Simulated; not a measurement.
# GeSe seen along its three axes

GeSe in the tetragonal space group I4mm, a = 3.938 Å and c = 5.605 Å. This is the relaxed structure, by PBEsol.

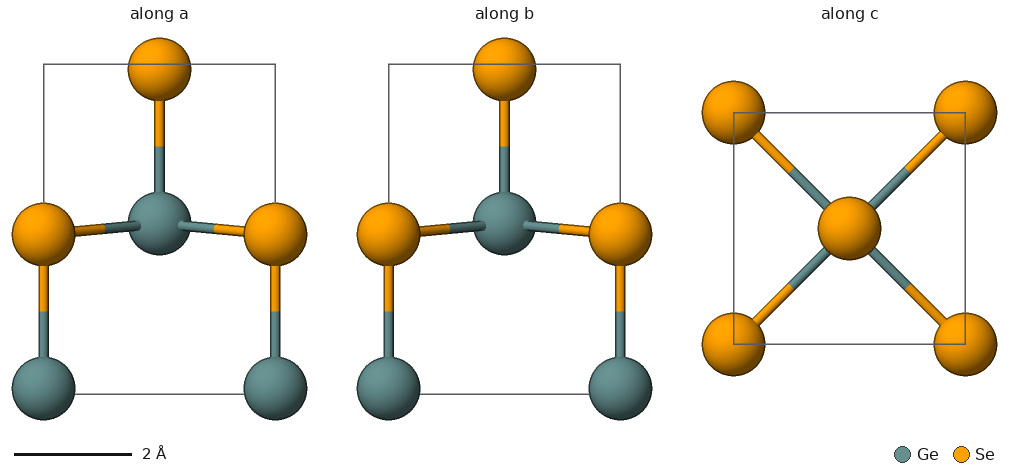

Down c the outline of the cell is a square, 3.94 Å on a side. The other two views show the cell's height c = 5.60 Å.

Atoms that lie behind one another merge in such a view: the 10 balls drawn show at 6 places down a, 6 places down b and 5 places down c.

The structure is taken as given: this run doesn't tell whether it is the form that the compound takes at room conditions.

Run time: 9.2 s on 4 threads of Intel Xeon 6975P-C (Granite Rapids), shared host (cell relaxation, PBEsol, GeSe, 2 atoms, k-mesh 12×12×12, cutoff 420 eV).
